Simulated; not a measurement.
# The substitutional impurity Tl_Ca in CaO (Fm-3m) at charge +1, part 2 of 2

One charge state (+1) of a substitutional impurity in CaO (Fm-3m), run in a cell of 54 host atoms with 1 Ca taken out and 1 Tl put in.

Plane-wave PAW DFT, r2SCAN; relaxation and single points of a defect supercell at fixed charge in a uniform background.

So far: The structure; Geometry, r2SCAN.

## (3) Single point on the relaxed structure

Level of this step: plane-wave PAW DFT, r2SCAN; single point of a charged defect supercell on the structure relaxed with r2SCAN; PAW set soft_1.

The relaxed structure is kept and the sampling changed to a 2×2×2 shifted mesh. This run also reports how far each state near the gap is spread.

The sampling is now a 2×2×2 shifted mesh.

File qp1.point/input.yaml:

```yaml
crystal:
  checkpoint: "../qp1.relax.run"
  host: checkpoint
total_charge: 1
basis:
  ecutwfc: 500
  xc_grid: 2
hamiltonian:
  xc: r2scan
  pseudopotentials: { kind: paw, paw: { folder: soft_1 } }
kpoints:
  mp_grid: { grid: [2, 2, 2], shift: [0.5, 0.5, 0.5] }
scf:
  occupations: { method: fermi_dirac, width: 0.01 }
  max_iter: 100
output:
  forces: true
  eigenvalues: true
  charged_corrections:
    epsilon: 3.85
    static_epsilon: 16.67
    defect_position: [0.666667, 0.666667, 0.333333]
  eigenstates: { localisation: true }
  populations: true
  band_densities: [{ bands: [v1, v1] }, { bands: [c1, c1] }]
  write_density: true
  write_potential: true
  volumetric_format: npy
  elf: true
checkpoint:
  read: "../qp1.relax.run"
  write: "../qp1.point.run"
  compress: false
  write_wavefunctions: false
  write_every: 100000
```

The run is started by

```
$ dft run input.yaml --threads 4 --pin off --max-ram 15073MiB --backend cpu --events-out ev --progress --plain --runs-dir out
```

Numbers of over 12 decimals in the logs are rounded to 6 here.

Output:

```text
[...]
crystal.checkpoint: the structure is that of <dir>, a `relax` run, at its step 5: its result, under r2scan at a charge of 1 e; 54 atoms read, 0 with a starting moment; crystal.structure_sha256 for this input is
[...]
Crystal: 54 atoms, lattice volume = 744.345 Å³
Basis set: ecut = 500 eV, 18883 PW (Γ), exchange–correlation on 150×150×150 points (8 copies of the dense FFT grid, shifted against one another)
Bands: 271, of which v1, the nominal top of the filled ones, is band 217 counted from 1 (216 counted from 0)
Symmetry: 1 space group operations
[...]
k-points: 4 of 8 (time reversal used)
[...]
Stability of the state it starts from, as read at its close in the unpolarized treatment: not read negative (Ritz values of 1 − χ₀K, real part plus size of imaginary part, from 0.98 to 1.5, by its mixing steps under no symmetry)
[...]
SCF iter   6: F=-74283.345206 eV  HF=-74283.345206 eV  |F-HF|=1.98e-9  |Δ(HF+E_count)|=   1.51e-7  Δρ=1.44e-6  dr2=1.10e-8  dr2_τ=1.92e-9  ethr=2.30e-11  ⟨swp⟩=20.5  Hψ=9270  notcnv=0
SCF 1 converged in 6 iterations: F = -74283.345206 eV  dr2 = 1.10e-8
[...]
SCF converged after 6 iterations
Free energy (F): -74283.345206 eV
[...]
Internal energy: -74283.345206 eV  (E = F + TS)
E sigma→0 (E₀):  -74283.345206 eV
Fermi energy:    8.936046 eV
[...]
--- Forces (eV/Å), atoms counted from 1 ---
  atom   1  Ca     0.01422963     0.01179516     0.00852684
  atom   2  O      0.00008450    -0.00085260     0.00045450
  [... 6 atoms left out ...]
  atom   9  Ca     0.00579756    -0.00565321    -0.00024690
  [... 3 atoms left out ...]
  atom  13  Ca     0.00431749    -0.00022365    -0.00352244
  [... 14 atoms left out ...]
  atom  28  O      0.01806100     0.01168443    -0.00949207
  [... 3 atoms left out ...]
  atom  32  O      0.00798391    -0.00951714     0.01256248
  [... 1 atom left out ...]
  atom  34  O      0.00985813    -0.00870534    -0.01792529
  [... 9 atoms left out ...]
  atom  44  O     -0.00980628     0.00734686     0.01832247
  [... 1 atom left out ...]
  atom  46  O     -0.00804062     0.00895790    -0.01236965
  atom  47  Ca     0.00098724    -0.00556380     0.00554375
  [... 2 atoms left out ...]
  atom  50  O     -0.01806323    -0.01302206     0.00923535
  atom  51  Tl     0.00067853    -0.00011951    -0.00032212
  [... 3 atoms left out ...]
  max |Σ_I F_I| component: 2.32e-2 eV/Å
--- Charged-cell corrections in eV (Makov–Payne, q = +1.000 e, ε = 3.850 of the electrons, 16.670 with the ions) ---
[...]
E_corr1          = +0.595995  (monopole, q²α_M/2εL)
  F Makov-Payne    = n/a  (the rows are of the electrons' constant alone; dft place-levels tells what screens the charge)
[...]
--- Band table (eV) ---
[...]
[... further k-points left out ...]
--- Löwdin populations: 54 sites ---
  site symbol       q [e]
     0     Ca      8.3301
     1      O      7.3625
  [... 6 atoms left out ...]
     8     Ca      8.3205
  [... 3 atoms left out ...]
    12     Ca      8.3205
  [... 14 atoms left out ...]
    27      O      7.1797
  [... 3 atoms left out ...]
    31      O      7.1796
  [... 1 atom left out ...]
    33      O      7.1797
  [... 9 atoms left out ...]
    43      O      7.1796
  [... 1 atom left out ...]
    45      O      7.1796
    46     Ca      8.3205
  [... 2 atoms left out ...]
    49      O      7.1797
    50     Tl     12.3482
  [... 3 atoms left out ...]
  spilling = 0.017183 (of n_electrons = 434.000000)
--- Band densities, each state counted as filled ---
  window                                       electrons  max residual (eV)  cut levels
  bands: [v1, v1]                               2.000000             2.8e-9           1
  bands: [c1, c1]                               2.000000             5.1e-5           0
```

It took 1.8 min on 4 threads of Arm Neoverse V1, shared host; peak memory 4.8 GiB.

Under r2SCAN at a 2×2×2 shifted mesh the largest force component on this structure is 0.02 eV/Å.

From eigenstates.tsv, first k-point; energies on the run's zero. The participation number counts the atoms that a state is spread over, of 54; bands count from 0.

```tsv
spin	band	energy (eV)	occupation	participation	largest share on	share
both	211	7.217	2.00	18.9	O8	0.08
both	212	7.220	2.00	20.5	O26	0.09
both	213	7.220	2.00	20.4	O26	0.09
both	214	7.336	2.00	23.9	O30	0.06
both	215	7.484	2.00	25.2	O52	0.05
both	216	7.484	2.00	25.2	O26	0.05
both	217	10.382	0.00	6.7	Tl51	0.32
both	218	12.361	0.00	44.6	Ca11	0.03
both	219	12.361	0.00	44.6	Ca1	0.03
both	220	12.367	0.00	44.7	Ca5	0.03
both	221	12.812	0.00	42.9	Ca11	0.04
```

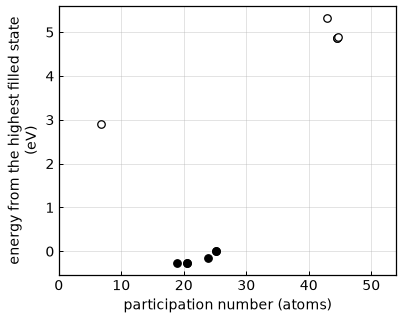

States next to the filling edge at the first k-point: energy against spread. Filled marks are occupied, open marks empty.

Under r2SCAN at the first k-point of a 2×2×2 shifted mesh, the highest filled state is spread over 25 of 54 atoms, and the lowest empty one, 2.90 eV above it, is spread over 7 of 54 atoms.

Löwdin populations of the atoms near the centre, and their excess over far atoms of the same element, which can also hold differences between inequivalent host sites (the log counts sites from 0):

```tsv
atom	distance from the centre (Å)	electrons	excess
Tl51	0.00	12.348	-
O46	2.36	7.180	-0.183
O44	2.36	7.180	-0.183
O50	2.36	7.180	-0.183
O28	2.36	7.180	-0.183
O34	2.36	7.180	-0.183
O32	2.36	7.180	-0.183
Ca9	3.41	8.320	-0.013
```

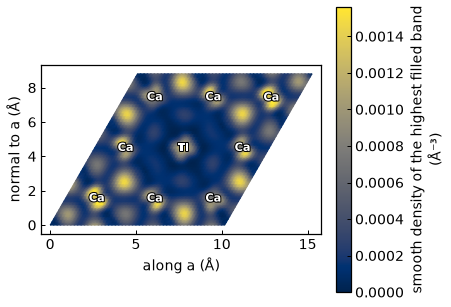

Smooth density of the highest filled band in the ac plane at fractional y = 0.667, through the centre, with atoms of Ca and Tl within 0.45 Å of it.

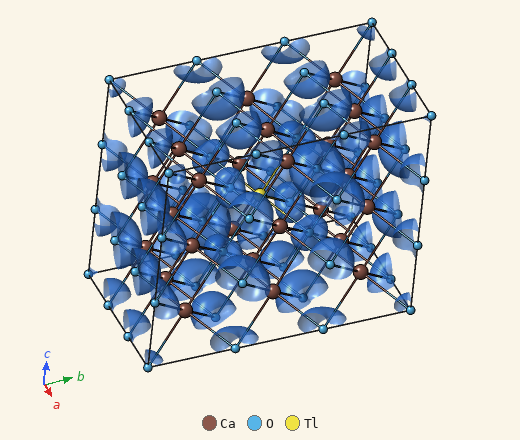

Surface of smooth density of the highest filled band = 0.0077 Å⁻³, which holds about 70 % of the integral of its size. Bonds to atoms that aren't drawn are left out.

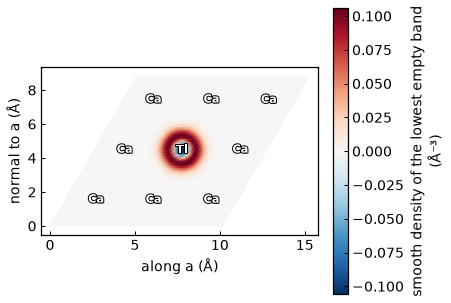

Smooth density of the lowest empty band in the ac plane at fractional y = 0.667, through the centre, with atoms of Ca and Tl within 0.45 Å of it.

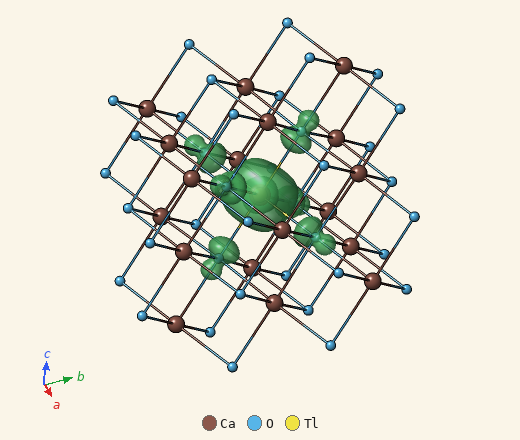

Surfaces of smooth density of the lowest empty band = ±0.062 Å⁻³, which hold about 50 % of the integral of its size. The two colours are the two signs. Atoms within 5.5 Å of the centre are drawn.

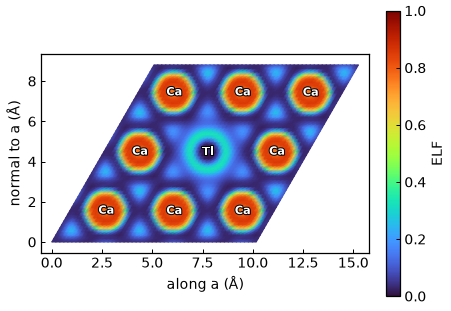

ELF in the ac plane at fractional y = 0.667, through the centre, with atoms of Ca and Tl within 0.45 Å of it. It is the smooth field of the valence electrons, not physical close to the nuclei.

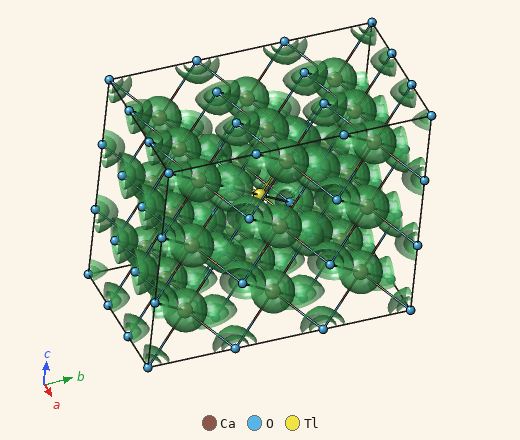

Surface of ELF = 0.79. Bonds to atoms that aren't drawn are left out.

From the caveats of place-levels on the r2SCAN run of this state at a 2×2×2 shifted mesh, each cut to its opening words:

- charge +1: its alignment with the host at atomic sites is doubtful: the cell is too small to show whether the defect's potential has decayed: take a larger one

## (4) What came out

```
charge                                                                 : +1
total moment                                                           : none, the run has no spin polarisation
energy gained in the first finished relaxation of this state as set up : 0.62 eV, from the randomly displaced start
largest displacement from the ideal sites                              : 0.04 Å
neighbours of Tl51                                                     : O 2.36, O 2.36, O 2.36, O 2.36, O 2.36, O 2.36 Å
correction by place-levels, image charge and alignment (r2SCAN)        : 0.30 eV
move of Tl51 off its site                                              : 0.00 Å
highest filled state at the first k-point                              : spread over 25 of 54 atoms
lowest empty state at the first k-point                                : 2.90 eV above it, spread over 7 of 54 atoms
```

At charge +1 the cell relaxes by 0.62 eV from its start (a figure that depends in part on that start) in its first finished relaxation; after the last one (r2SCAN) atoms stand up to 0.04 Å from the ideal sites; at the first k-point the highest filled state is spread over 25 of 54 atoms and the lowest empty one lies 2.90 eV above it. place-levels (r2SCAN) holds charge +1 at 0 μB (lowest) and 2 μB (2.26 eV over the lowest), and puts (+1/0) at 2.08 eV above the valence top, with a gap of 4.20 eV. The energy fell by 0.615 eV from the randomly displaced start; against the sites as typed, O34 ends farthest off, by 0.04 Å, once the mean shift is taken out. Against a neutral run at the same places, place-levels reads the difference in charge as narrow (1.33 Å where it is widest against the cell, wide from 1.44 Å); the carrier so read can be that of either run. Keep in mind: r2SCAN makes the gap too small and tends to spread out bound carriers; spin–orbit coupling, which can matter with heavy atoms, is left out.

[Logs are printed without paths, hosts, clocks, repeated set-up lines and the standing remarks that a program may print on its own settings, such as how far it seeks lower states.]

[Hosts, paths, dates, database ids (printed as entryN), source tags and the programs' standing remarks are cut or masked in the printed files.]

[A defect's name tells the site on which it was built; relaxed atoms can leave that site.]

[For some hosts the program warned that the k-mesh of the response run may be too coarse for force constants and the static dielectric constant; such warnings are not shown here.]
